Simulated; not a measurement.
The system is FeI2, space group P-3m1.

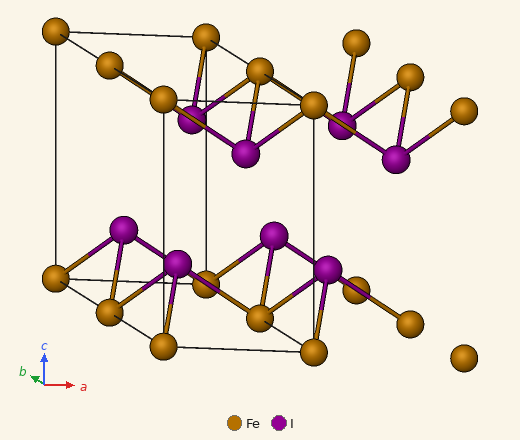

The structure (iron orange, iodine purple). Bonds to atoms that aren't drawn are left out. 2×1×1 cells are drawn. Some periodic images of atoms are drawn too.

It takes space group P-3m1 (No. 164, trigonal). Conventional cell: a = 4.040 Å, b = 4.040 Å, c = 6.750 Å, α = 90.00°, β = 90.00°, γ = 120.00°. Nearest to Fe lie 6 I at 2.88 Å. Nearest to I lie 3 Fe at 2.88 Å. Farther neighbours and most contacts between anions are not listed.

```yaml
crystal:
  lattice:
    - [4.04000, 0.00000, 0.00000]
    - [-4.04000, 6.99749, 0.00000]
    - [0.00000, 0.00000, 6.75000]
  atoms:
    - { symbol: Fe, position: [0.00000, 0.00000, 0.00000] }
    - { symbol: Fe, position: [0.00000, 0.50000, 0.00000] }
    - { symbol: I, position: [0.33333, 0.33333, 0.25000] }
    - { symbol: I, position: [0.33333, 0.83333, 0.25000] }
    - { symbol: I, position: [0.66667, 0.16667, 0.75000] }
    - { symbol: I, position: [0.66667, 0.66667, 0.75000] }
```

Level of theory: PBEsol with U = 4.5 eV on Fe d; plane-wave spin-polarised DFT, collinear, default PAW files, self-consistent single point. Settings: cutoff 420 eV, 6×3×4 k-mesh, Fermi-Dirac occupations, smearing width 0.1 eV, search for lower states off, initial order antiferro q=(0,1/2,0) +-, supercell matrix ([1, 0, 0], [0, 2, 0], [0, 0, 1]), start orbitals matrices of the lowest run so far, starting moments 4 -4 0 0 0 0 μB. Functional: PBEsol with U = 4.5 eV on Fe d. The cell is a database entry; whether it is the phase that this substance takes at low temperature was not checked, so the results belong to this structure alone. The program's own search for lower states was off in the run that this rests on.

The database entry behind the starting cell has ideal inner coordinates that were not refined, so it need not match the best structure at ambient conditions.

What does the calculation give for the site moment?

Opposed moments of equal size cancel, so the cell has no net moment. Symmetry leaves 2 kinds of site among the 6 atoms, and equivalent atoms carry values of equal size. Of the site moment by atom, the largest in size is 3.65 μB, on Fe1.

Site moment by atom:

```
atom  site moment (μB)
 Fe1              3.65
 Fe2             -3.65
  I3             -0.02
  I4              0.02
  I5              0.02
  I6             -0.02
```

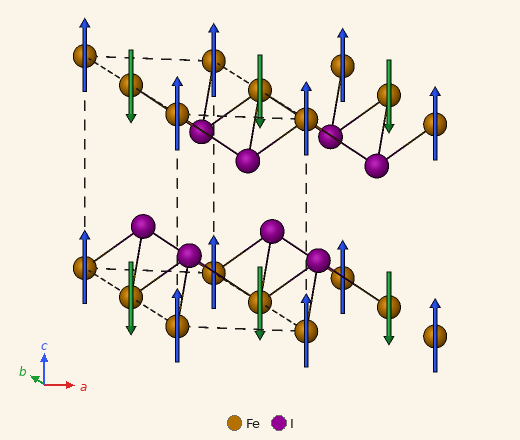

Site moment as arrows, the longest 3.65 μB. Up and down stand for the sign. Arrows give size and sign along the axis of quantisation, drawn up and down the page. The two directions have two colours.

Measured cost: 40 s on 4 threads of Arm Neoverse N1, shared host (SCF, PBEsol+U, spin-polarised, FeI2, 6 atoms, k-mesh 6×3×4, cutoff 420 eV).

[Logs and program files are shortened in this print: banners, set-up blocks, solver, clock and traceback lines can be left out without a mark of their own.]

[Logs are printed without paths, hosts, clocks, repeated set-up lines and the standing remarks that a program may print on its own settings, such as how far it seeks lower states.]

[Hosts, paths, dates, database ids (printed as entryN), source tags and the programs' standing remarks are cut or masked in the printed files.]

[Where a cell is said to come from a database of computed structures, the database is the Materials Project.]
